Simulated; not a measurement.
# ZnAg₂SnS₄: density of states by element and shell

ZnAg₂SnS₄ (space group I4̄2m, No. 121), a = 5.578 Å and c = 12.166 Å. Calculated with the LDA functional (a plane-wave cutoff of 420 eV and 6 × 6 × 6 k-points); the density of states was taken on 10 × 10 × 10 k-points. Zero is the Fermi level. Much of the empty weight without a curve is what the projection leaves unassigned; the run counts them as Ag 5p and Zn 4p, though other empty shells have a part in them.

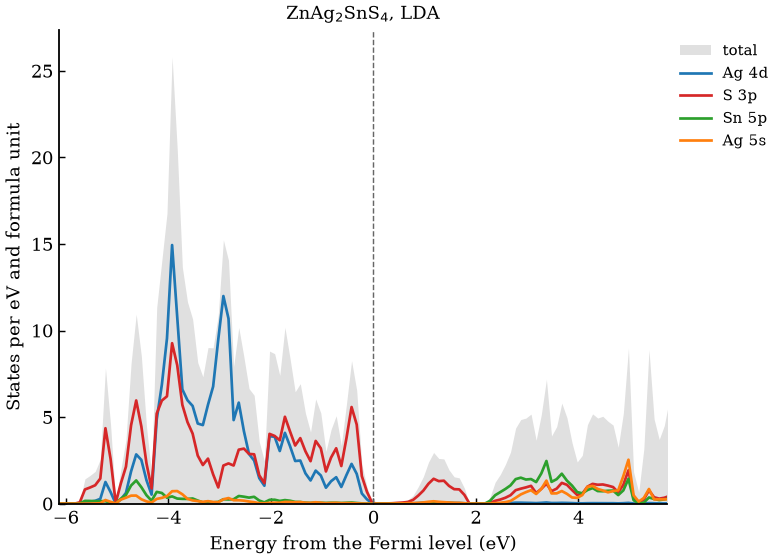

At the Fermi level lie 0.061 states per eV and formula unit, mainly S 3p (70 %) with Ag 4d (26 %). The tallest filled peak in the plot stands near −3.9 eV and is a mix of Ag 4d (54 %) and S 3p (39 %).

By the usual oxidation states every shell is full or empty here, so LDA may have closed a gap that the real material has. Spin–orbit coupling is left out; with Sn it would split and shift some states. The run says nothing on whether this crystal structure is the stable one.

Cost of the run (SCF, states at listed k-points, bands and DOS, LDA, ZnAg2SnS4, 8 atoms, k-mesh 6×6×6, cutoff 420 eV, dense mesh 10×10×10): 38 s of wall time on 4 threads of AMD EPYC 9R14 (Zen 4), shared host.
